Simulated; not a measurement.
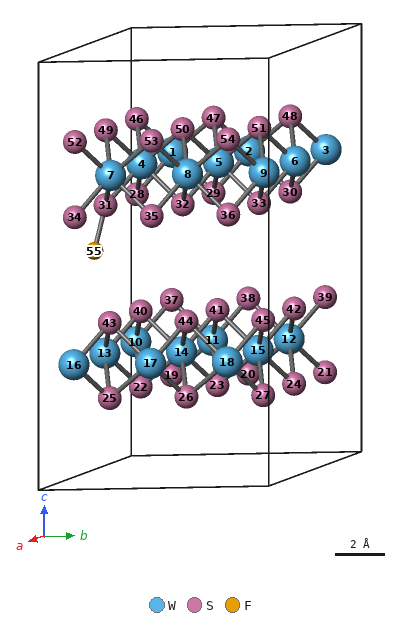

Figure 1. The structure as given in the input (ball-and-stick view of the cell of the calculation, with the vacuum cut short, seen slightly off an axis; atoms are numbered from 1 in the order of the input). An atom can appear more than once, as a periodic image. Near neighbours in the periodic cell (some may lie outside the picture): W has 6 S at 2.39 to 2.43 Å; S has 3 W at 2.42 to 2.43 Å; S has 1 F at 1.94 Å and 3 W at 2.39 to 2.42 Å; F has 1 S at 1.94 Å.

## Single-point calculation of W$_{18}$S$_{36}$F (charge −1) (part 1 of 2)

The run: single-point calculation of W$_{18}$S$_{36}$F (defect cell, 55 atoms in the cell, total charge −1). Method and program: DFT PBE, scalar-relativistic, plane waves, PAW, spin-polarised.

The structure derives from a Materials Project entry. Figures and captions count atoms from 1; the log counts them from 0 in places.

### Input file
```yaml
crystal:
  lattice:
    - [9.549626, 0.0, 0.0]
    - [-4.774813, 8.270218, 0.0]
    - [0.0, 0.0, 23.668763]
  atoms:
    - { symbol: W, position: [0.10985856, 0.223886498, 0.663108158] }
    - { symbol: W, position: [0.1099007556, 0.5575831204, 0.6629082875] }
    - { symbol: W, position: [0.1101090378, 0.8907287825, 0.6629107919] }
    - { symbol: W, position: [0.4432718901, 0.2240877699, 0.663155965], spin: 0.07 }
    - { symbol: W, position: [0.4435464706, 0.5575985706, 0.6631113116] }
    - { symbol: W, position: [0.4438770276, 0.8909666726, 0.6627804617] }
    - { symbol: W, position: [0.7763592763, 0.2234575867, 0.6627747686] }
    - { symbol: W, position: [0.7766250953, 0.5573475764, 0.6629100366] }
    - { symbol: W, position: [0.7766715256, 0.890573287, 0.6629573162] }
    - { symbol: W, position: [0.2230985673, 0.1093000198, 0.336214692] }
    - { symbol: W, position: [0.2230698655, 0.4425779429, 0.3362240104] }
    - { symbol: W, position: [0.2232440898, 0.7759658044, 0.3361989867] }
    - { symbol: W, position: [0.5564379088, 0.1091241126, 0.3362833977] }
    - { symbol: W, position: [0.5563093144, 0.4425435283, 0.3362060931] }
    - { symbol: W, position: [0.5563215985, 0.7759459031, 0.3361872307] }
    - { symbol: W, position: [0.8896527524, 0.1092745571, 0.3361921217] }
    - { symbol: W, position: [0.8896886641, 0.4423990903, 0.3361899752] }
    - { symbol: W, position: [0.8896534133, 0.7759527517, 0.3361767248] }
    - { symbol: S, position: [0.1119457438, 0.2203937656, 0.2697807616] }
    - { symbol: S, position: [0.1119953871, 0.5536803357, 0.2697847356] }
    - { symbol: S, position: [0.1119719037, 0.8870403095, 0.2697932941] }
    - { symbol: S, position: [0.4452968535, 0.2203097512, 0.2697990541] }
    - { symbol: S, position: [0.4452266329, 0.5536898069, 0.2697646158] }
    - { symbol: S, position: [0.4453374518, 0.8870366483, 0.2697185317] }
    - { symbol: S, position: [0.7785458054, 0.2202618248, 0.2697275838] }
    - { symbol: S, position: [0.7785791367, 0.5536644157, 0.2697856238] }
    - { symbol: S, position: [0.7785534686, 0.887042963, 0.2697399487] }
    - { symbol: S, position: [0.2205048183, 0.1128453459, 0.5965942523] }
    - { symbol: S, position: [0.2212230054, 0.4462554695, 0.5966159752] }
    - { symbol: S, position: [0.2206759229, 0.7794041222, 0.5963692208] }
    - { symbol: S, position: [0.5555096027, 0.1117330424, 0.5978781015], spin: 0.14 }
    - { symbol: S, position: [0.554504226, 0.4468986775, 0.5966013526] }
    - { symbol: S, position: [0.5546165393, 0.7789148849, 0.5964749227] }
    - { symbol: S, position: [0.8884412744, 0.1126780726, 0.596491042] }
    - { symbol: S, position: [0.8880109554, 0.4467820948, 0.5963952841] }
    - { symbol: S, position: [0.8877930609, 0.7796260863, 0.5964559576] }
    - { symbol: S, position: [0.1118718934, 0.2203274473, 0.4026472282] }
    - { symbol: S, position: [0.1119537786, 0.5536849653, 0.4026488946] }
    - { symbol: S, position: [0.1119435333, 0.8870032275, 0.4026129972] }
    - { symbol: S, position: [0.4453379624, 0.2202967389, 0.4026526519] }
    - { symbol: S, position: [0.4453044794, 0.5537567595, 0.4026495603] }
    - { symbol: S, position: [0.4453865112, 0.8870267073, 0.402628121], spin: 0.2 }
    - { symbol: S, position: [0.7785726372, 0.2202415656, 0.4026179497], spin: 0.2 }
    - { symbol: S, position: [0.7786045539, 0.5536723186, 0.4026057463] }
    - { symbol: S, position: [0.778545857, 0.8870330162, 0.402618146] }
    - { symbol: S, position: [0.2211283414, 0.1127341671, 0.7295306228] }
    - { symbol: S, position: [0.2209986207, 0.4464676668, 0.7294429621] }
    - { symbol: S, position: [0.2213095386, 0.7798083407, 0.7293002646] }
    - { symbol: S, position: [0.5545469681, 0.1127490531, 0.729909774] }
    - { symbol: S, position: [0.5546170925, 0.4462703023, 0.7295239826] }
    - { symbol: S, position: [0.5546985899, 0.7799705126, 0.7294844918] }
    - { symbol: S, position: [0.887391937, 0.1126167529, 0.7294640399] }
    - { symbol: S, position: [0.8876051984, 0.4461357565, 0.7292716045] }
    - { symbol: S, position: [0.8879087158, 0.779505286, 0.7293665021] }
    - { symbol: F, position: [0.5904580387, 0.0775201986, 0.5193764535], spin: 0.27 }
magnetization:
  spin_polarized: true
total_charge: -1
basis:
  ecutwfc: 420
  fft_grid_basis: typed
kpoints:
  mp_grid: { grid: [3, 3, 1] }
hamiltonian:
  xc: pbe
  pseudopotentials: { kind: paw }
scf:
  occupations: { method: gaussian, width: 0.05 }
output:
  forces: true
  stress: false
  eigenvalues: true
  bader: true
  write_density: true
  volumetric_format: npy
  populations: true
```

Launched with:
```bash
dft run input.yaml --threads 8 --pin off --max-ram 16384MiB --backend cpu --events-out ev --progress --plain --runs-dir out
```

### Output
```
Engine: dft, aarch64-unknown-linux-gnu
Pseudopotentials: kind: paw
Pseudopotential: W, paw, valence charge 14, recommended cutoff 420 eV (normal), W.paw
Pseudopotential: S, paw, valence charge 6, recommended cutoff 420 eV (normal), S.paw
Pseudopotential: F, paw, valence charge 7, recommended cutoff 420 eV (normal), F.paw
Functional definition: PBE
  parameter kappa = 0.804
  parameter beta = 0.06672455060314922
  exchange = pbe_x(kappa = kappa, mu = beta*pi^2/3)
  correlation = pbe_c(beta = beta)
Crystal: 55 atoms, lattice volume = 1869.299 Å³
Basis set: ecut = 420 eV, 36463 PW (Γ), exchange–correlation on 128×128×320 points (8 copies of the dense FFT grid, shifted against one another)
Bands: 294, of which v1, the nominal top of the filled ones, is band 238 counted from 1 (237 counted from 0)
Symmetry: 1 space group operations
Space group: P1 (ITA 1), of the structure as read, at distance tolerance 1.2e-4 Å
Magnetic group: BNS 1.1 (UNI 1), of the structure as read, at distance tolerance 1.2e-4 Å
k-points: 5 of 9 (time reversal used)
Non-local potential: W, projectors of the file, l = 0: 3, l = 1: 2, l = 2: 2, l = 3: 1
Non-local potential: S, projectors of the file, l = 0: 2, l = 1: 2, l = 2: 2
Non-local potential: F, projectors of the file, l = 0: 2, l = 1: 2, l = 2: 1
PAW form: soft (Blöchl's): semilocal exchange-correlation on the pseudo side does not see the compensation charge
PAW one-centre angular grid: W, 590 points (default); XC on 64 Gauss nodes
PAW one-centre angular grid: S, 110 points (default); XC on 64 Gauss nodes
PAW one-centre angular grid: F, 110 points (default); XC on 64 Gauss nodes
Starting moments: Σ|m| = 0.88 μB on 5 of 55 sites
Initial wavefunctions: pseudopotential atomic-orbital guess
Functional: x = pbe(κ = 0.804, μ = 0.2195149727645171), c = pbe(β = 0.06672455060314922)
SCF iter   1: F=—  HF=-220253.544099 eV  |F-HF|=—  |Δ(HF+E_count)|=         —  Δρ=1.97e-2 (↑1.86e-2 ↓1.97e-2)  dr2=3.64e1  dr2_m=9.48e-2  M=0.000 μB ∫|m|=0.131 μB  β_m=0.30  ethr=3.10e-3  ⟨swp⟩=8.0  Hψ=14143  notcnv=0
Mixer restart at iter 1: flushing history
preconditioner: auto → Resta (q_TF=auto, 2.172 Å⁻¹)  ε∞=4.2  [insulator: Δε(μ)=0.969 eV  Ē_g=8.673 eV  σ=0.050 eV  W_gap=1.00  n_scr=334 (ndim 8)  ℏωp=15.6 eV  f_vac=0.441  D(μ)=0.00/eV (n_scr^D=0)  ε∞_Penn≈4.2  vacuum switching on, ρ_ref=5.5e-3 e/Å³]
spin=Collinear: Resta preconditioning applied to the charge; magnetization (m = ρ↑ − ρ↓) channel mixes plain (no charge-response kernel on spin).
SCF iter   2: F=—  HF=-220248.838048 eV  |F-HF|=—  |Δ(HF+E_count)|=    4.71e0  Δρ=1.12e-2 (↑1.07e-2 ↓1.12e-2)  dr2=8.78e0  dr2_m=4.86e-2  M=0.000 μB ∫|m|=0.094 μB  β_m=0.42  ethr=3.10e-3  ⟨swp⟩=3.0  Hψ=5188  notcnv=0  defer=488
SCF iter   3: F=—  HF=-220247.919346 eV  |F-HF|=—  |Δ(HF+E_count)|=   9.19e-1  Δρ=5.09e-3 (↑5.09e-3 ↓5.08e-3)  dr2=1.72e0  dr2_m=1.16e-2  M=0.000 μB ∫|m|=0.054 μB  β_m=0.59  ethr=1.84e-3  ⟨swp⟩=2.8  Hψ=4784  notcnv=0  defer=488
SCF iter   4: F=—  HF=-220247.876874 eV  |F-HF|=—  |Δ(HF+E_count)|=   4.25e-2  Δρ=1.19e-3 (↑1.14e-3 ↓1.19e-3)  dr2=1.79e-1  dr2_m=4.08e-4  M=0.000 μB ∫|m|=0.015 μB  β_m=0.63  ethr=3.61e-4  ⟨swp⟩=2.2  Hψ=4467  notcnv=0  defer=510
SCF iter   5: F=—  HF=-220247.873025 eV  |F-HF|=—  |Δ(HF+E_count)|=   3.85e-3  Δρ=7.45e-4 (↑7.45e-4 ↓7.07e-4)  dr2=1.06e-1  dr2_m=1.63e-5  M=0.003 μB ∫|m|=0.008 μB  β_m=0.59  ethr=3.77e-5  ⟨swp⟩=2.4  Hψ=4840  notcnv=0  defer=478
SCF iter   6: F=—  HF=-220247.884799 eV  |F-HF|=—  |Δ(HF+E_count)|=   1.18e-2  Δρ=2.30e-4 (↑2.29e-4 ↓2.30e-4)  dr2=6.94e-3  dr2_m=4.77e-6  M=0.000 μB ∫|m|=0.004 μB  β_m=0.67  ethr=2.22e-5  ⟨swp⟩=3.2  Hψ=4996  notcnv=0  defer=454
SCF iter   7: F=—  HF=-220247.887954 eV  |F-HF|=—  |Δ(HF+E_count)|=   3.16e-3  Δρ=1.51e-4 (↑1.51e-4 ↓1.50e-4)  dr2=5.66e-3  dr2_m=4.56e-7  M=0.001 μB ∫|m|=0.002 μB  β_m=0.66  ethr=1.46e-6  ⟨swp⟩=2.0  Hψ=4229  notcnv=0  defer=454
SCF iter   8: F=—  HF=-220247.888443 eV  |F-HF|=—  |Δ(HF+E_count)|=   4.89e-4  Δρ=6.33e-5 (↑6.19e-5 ↓6.33e-5)  dr2=8.78e-4  dr2_m=1.48e-7  M=0.000 μB ∫|m|=0.001 μB  β_m=0.63  ethr=1.19e-6  ⟨swp⟩=2.0  Hψ=4600  notcnv=0  defer=454
SCF iter   9: F=—  HF=-220247.888478 eV  |F-HF|=—  |Δ(HF+E_count)|=   3.50e-5  Δρ=2.78e-5 (↑2.68e-5 ↓2.78e-5)  dr2=1.55e-4  dr2_m=2.85e-8  M=0.000 μB ∫|m|=0.000 μB  β_m=0.63  ethr=1.84e-7  ⟨swp⟩=2.0  Hψ=4033  notcnv=0  defer=454
SCF iter  10: F=—  HF=-220247.888481 eV  |F-HF|=—  |Δ(HF+E_count)|=   2.23e-6  Δρ=1.87e-5 (↑1.81e-5 ↓1.87e-5)  dr2=7.88e-5  dr2_m=8.43e-9  M=0.000 μB ∫|m|=0.000 μB  β_m=0.57  ethr=3.26e-8  ⟨swp⟩=2.0  Hψ=4122  notcnv=0  defer=454
SCF iter  11: F=—  HF=-220247.888483 eV  |F-HF|=—  |Δ(HF+E_count)|=   2.23e-6  Δρ=6.62e-6 (↑6.39e-6 ↓6.62e-6)  dr2=4.99e-6  dr2_m=2.01e-9  M=0.000 μB ∫|m|=0.000 μB  β_m=0.74  ethr=1.66e-8  ⟨swp⟩=2.0  Hψ=3762  notcnv=0  defer=454
SCF iter  12: F=—  HF=-220247.888485 eV  |F-HF|=—  |Δ(HF+E_count)|=   2.54e-6  Δρ=2.95e-6 (↑2.95e-6 ↓2.94e-6)  dr2=1.31e-6  dr2_m=2.18e-10  M=0.000 μB ∫|m|=0.000 μB  β_m=0.73  ethr=1.05e-9  ⟨swp⟩=2.0  Hψ=4600  notcnv=0  defer=454
SCF iter  13: F=—  HF=-220247.888486 eV  |F-HF|=—  |Δ(HF+E_count)|=   1.09e-7  Δρ=1.92e-6 (↑1.91e-6 ↓1.92e-6)  dr2=5.15e-7  dr2_m=2.85e-11  M=0.000 μB ∫|m|=0.000 μB  β_m=0.66  ethr=2.75e-10  ⟨swp⟩=3.0  Hψ=4810  notcnv=0  defer=454
SCF iter  14: F=—  HF=-220247.888486 eV  |F-HF|=—  |Δ(HF+E_count)|=   1.59e-8  Δρ=7.29e-7 (↑7.27e-7 ↓7.29e-7)  dr2=8.80e-8  dr2_m=7.07e-12  M=0.000 μB ∫|m|=0.000 μB  β_m=0.66  ethr=1.08e-10  ⟨swp⟩=2.0  Hψ=4600  notcnv=0  defer=454
SCF iter  15: F=-220247.888485 eV  HF=-220247.888486 eV  |F-HF|=5.51e-8  |Δ(HF+E_count)|=   1.78e-8  Δρ=5.20e-7 (↑5.20e-7 ↓5.11e-7)  dr2=6.59e-8  dr2_m=1.50e-12  M=0.000 μB ∫|m|=0.000 μB  ethr=1.85e-11  ⟨swp⟩=12.3  Hψ=14607  notcnv=0
SCF 1 converged in 15 iterations: F = -220247.888485 eV  dr2 = 6.59e-8
  greatest PAW one-centre occupation: 1.000 electrons in one spin orbital (limit 2), on the W atom at site 12 (counted from 0), in its partial waves of l = 0
```

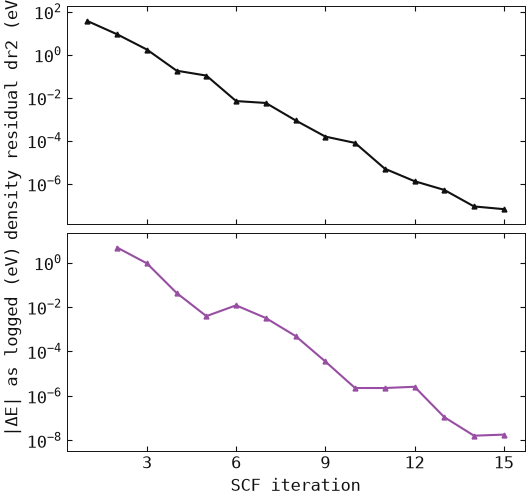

Figure 2. Convergence of the self-consistent field: density residual dr2 and size of the energy change against the SCF iteration. The residual falls at every step.

```
WARN: the starting moments were not kept: the SCF closed with an absolute magnetisation of 6.1e-6 μB, where they sum to 0.88 μB in size (5 sites). That is at most 0.1 of that sum. Measured as dr2_m measures the in/out step, that magnetisation stands 2.1e-12 eV from none, at or under the dr2_threshold of 1.0e-7 eV: it is no larger than a step whose dr2_m would equal this threshold. The system may hold no moment; this SCF shows only that its start led to no more than that. To try another start: raise the starting moments (crystal.atoms[].spin, magnetization.per_species, magnetization.initial_magnetization, or on a non-collinear deck that types none of these the spinor_matrix: blocks that start its atoms; where the total moment is fixed, keep their sum and leave initial_magnetization as it is; typed ones take the place of any that the run laid by itself, positive ones on a crystal's lanthanoids without a Hubbard term where scf.initial_density.shell_occupations: [] is typed) or, if the notice of its spin-set hold's release reads "site moments contracting" or "site moments show no strong build", lengthen the hold (scf.mixing.spin_hold: { on: { confirm: 4 } }). Each may lead to a state that holds a moment. A second SCF, from the converged charge density, with the starting moments and any scf.initial_density.shell_occupations laid on it anew, would have followed, and was not run: the deck does not ask for one (magnetization.retry_lost_moments is false, the default). To let it run, set magnetization.retry_lost_moments: true and run the deck again, where that key's refused combinations let it; where memory then withholds it, that run's warning says so.
SCF converged after 15 iterations
Magnetization: 0.0000 μB (238.0000 up, 238.0000 down)
Absolute magnetization: 0.0000 μB (∫|ρ↑−ρ↓|, with the PAW one-centre terms)
Spin contamination: 0.0000 ħ² per cell (⟨S²⟩ above its minimum at these occupations)
Per-site moments (μB) at R_I (Å): [(1.0999987571945249e-7, 0.9967939270987984), (2.030459731502051e-7, 0.9973396342943845), (2.8633621854120712e-8, 0.9966954309602818), (1.3056231273033126e-7, 0.9966130765500397), (1.053147572250718e-7, 0.9966550866695741), (-2.6804972312240666e-7, 0.9842616574566498), (-2.7318928070411033e-7, 0.984444401202878), (2.800330481970166e-8, 0.9966563089666), (1.394157243453788e-7, 0.9975883055455298), (5.0092670252048766e-8, 0.9975327536243891), (8.168877411509836e-8, 0.9976272167544892), (-6.625703274419754e-8, 0.9974735521626745), (-1.7319861649989785e-7, 0.9968211126921317), (4.680783185842707e-8, 0.9975701804807338), (-9.068112106521296e-10, 0.9972203427512931), (1.0877891688845395e-9, 0.9972056058598296), (-5.488259208409946e-8, 0.9975053087517787), (9.656909363263381e-10, 0.9976104804804731), (-1.4432804765539143e-8, 0.9976713505602762), (5.2683469755239385e-9, 0.9976272167544892), (-3.2899565160121377e-9, 0.9976400653990166), (6.948576073394917e-9, 0.9975327536243891), (-1.4619690495389054e-8, 0.9977028624306099), (3.045773777544469e-8, 0.9975498125976889), (2.8991526020561953e-8, 0.9975734545457432), (-2.862613596680834e-9, 0.9976104804804731), (-2.3366861798549217e-9, 0.9976457865647184), (1.7348885061482355e-8, 0.9966954309602818), (-5.131447301807807e-8, 0.9979225792055243), (2.1239922468948457e-8, 0.9973396342943845), (3.412490243455131e-7, 0.8019357878500558), (1.8938457651641075e-8, 0.9966563089666), (8.377533910392564e-9, 0.9966550866695741), (6.888105845348705e-9, 0.9967939270987984), (2.231578870581551e-8, 0.9973520786423967), (-1.5064170582293547e-8, 0.9977413732308638), (-9.399620357140546e-9, 0.9977161494104422), (5.436731244139868e-9, 0.9976557248259468), (-2.7916562323401194e-9, 0.9976780742280716), (1.044912658317416e-8, 0.9974310293604901), (-9.866740030516514e-9, 0.997689803023157), (-4.5661381762294355e-8, 0.9968211126921317), (-4.6472159064170655e-8, 0.9968534315323312), (-5.690680801925135e-9, 0.9976826391353554), (-1.5343202757862734e-9, 0.9976692225517108), (-1.1776808648804375e-8, 0.9971313418007788), (-3.850839190546841e-8, 0.9979069896120987), (-8.129170291324593e-10, 0.9971662812798232), (7.864763850263842e-8, 1.0007573488041346), (-1.1322660871070276e-8, 0.9971901394296416), (-2.6859239505913086e-9, 0.9976584164821192), (-3.1068173242914323e-9, 0.9977106173496336), (1.1370245768257465e-10, 0.9971732137032526), (-1.872691086603165e-8, 0.9976869855691078), (5.893685151661684e-7, 0.8019357878500558)]
Free energy (F): -220247.888485 eV
Harris-Foulkes:  -220247.888486 eV  (|F-HF|=5.51e-8)
Internal energy: -220247.885125 eV  (E = F + TS)
E sigma→0 (E₀):  -220247.886805 eV
Entropy (-TS):   -0.003361 eV (-0.061 meV/atom)
Fermi energy:    4.676728 eV
--- Per-component energies (eV) ---
  E_band       = -6980.960418
  E_kinetic    = 12192.856069
  E_local      = -220507.179371  (includes V_loc(G=0)·N_el)
  E_nonlocal   = 1106.256803
  E_hartree    = 105148.522770
  E_xc         = -8399.165614
  E_vxc        = -7572.898004  (∫ρ·V_xc dr)
  E_paw        = -175936.173525  (= ΣΔE_a)
  E_vpaw       = -2497.046692  (= ΣTr[D̂ρ^β])
  E_aug_tail   = 0.000966  (compensation charges beyond the density's cutoff)
  E_ewald      = 66146.996777
  E_smearing   = -0.003361  (= −TS)
  E_closure    = 0.000000  (closes the sum)
  E_deformation_potential = -9.186986  (in the stress; not in F)
  Σ components = -220247.888485   (vs F -220247.888485, Δ=0.00e0)
--- Forces (eV/Å), atoms counted from 1 ---
  atom   1  W     -0.02198732     0.04633456     0.08200356
  atom   2  W      0.07555241    -0.04873638     0.02450633
  atom   3  W     -0.02430950     0.04040528     0.08291707
  atom   4  W      0.36763775    -0.21194906     0.63470238
  atom   5  W     -0.05647782    -0.01279717     0.08172292
  atom   6  W     -0.05943163     0.41636084     0.22735293
  atom   7  W     -0.38999907    -0.15476358     0.22422213
  atom   8  W     -0.03639944    -0.00746698     0.08304525
  atom   9  W      0.00712372     0.00886346     0.04364846
  atom  10  W      0.01550013    -0.00305115    -0.03963461
  atom  11  W     -0.00975413     0.00470224    -0.03616969
  atom  12  W      0.02882241     0.00754634    -0.08513563
  atom  13  W      0.01891927    -0.00434929    -0.01648980
  atom  14  W      0.01409324    -0.01597616    -0.03851998
  atom  15  W     -0.03763597     0.01804150    -0.03326741
  atom  16  W     -0.03511891     0.02601124    -0.03468551
  atom  17  W      0.00272506    -0.03164592    -0.08408453
  atom  18  W      0.00544553    -0.00118751    -0.06843252
  atom  19  S      0.00587374    -0.00179615     0.00506476
  atom  20  S     -0.00634788     0.00219515     0.00713711
  atom  21  S     -0.00136164     0.00037115     0.00995476
  atom  22  S     -0.00152349     0.00125078    -0.00495981
  atom  23  S      0.00404789    -0.00581388     0.00718554
  atom  24  S     -0.00182122     0.00631573    -0.01487074
  atom  25  S     -0.00432185    -0.00138570    -0.01705158
  atom  26  S      0.00059172    -0.00045759     0.01059977
  atom  27  S      0.00395271    -0.00088659     0.00282904
  atom  28  S      0.05571058     0.02552704    -0.10328237
  atom  29  S     -0.00349804    -0.00186904     0.06448157
  atom  30  S      0.04897237     0.01293698    -0.05007673
  atom  31  S     -0.46735603     0.27712123     0.40182533
  atom  32  S      0.00947725    -0.06273231    -0.10628878
  atom  33  S     -0.04223938     0.01369189    -0.05366773
  atom  34  S     -0.03451510     0.03511745    -0.05338288
  atom  35  S      0.01276727    -0.05481522    -0.05360290
  atom  36  S      0.00651719    -0.00468046     0.01728205
  atom  37  S      0.00260883     0.00148398     0.02589248
  atom  38  S     -0.00297750     0.00111295     0.03532844
  atom  39  S      0.00051619    -0.00290890     0.03231364
  atom  40  S      0.02760412    -0.01562969     0.06435236
  atom  41  S     -0.00069627    -0.00384447     0.02477373
  atom  42  S      0.01673076     0.05679707     0.13797481
  atom  43  S     -0.03974949    -0.04355839     0.14005086
  atom  44  S      0.00440167    -0.00024209     0.03230760
  atom  45  S     -0.01300942     0.00913710     0.05308119
  atom  46  S     -0.00791463     0.02083168    -0.03588237
  atom  47  S     -0.00630714     0.00002467    -0.05195582
  atom  48  S      0.01388255    -0.00964266     0.00934654
  atom  49  S      0.00041667     0.00496800     0.14504407
  atom  50  S     -0.01785782    -0.00491650    -0.03256086
```

Cost: the run behind this (55 atoms in its input) took 6.6 min of wall time on 8 threads of Arm Neoverse V1, with a peak memory of 12 GiB. The host was shared, so the time is rough. The program was a development build.
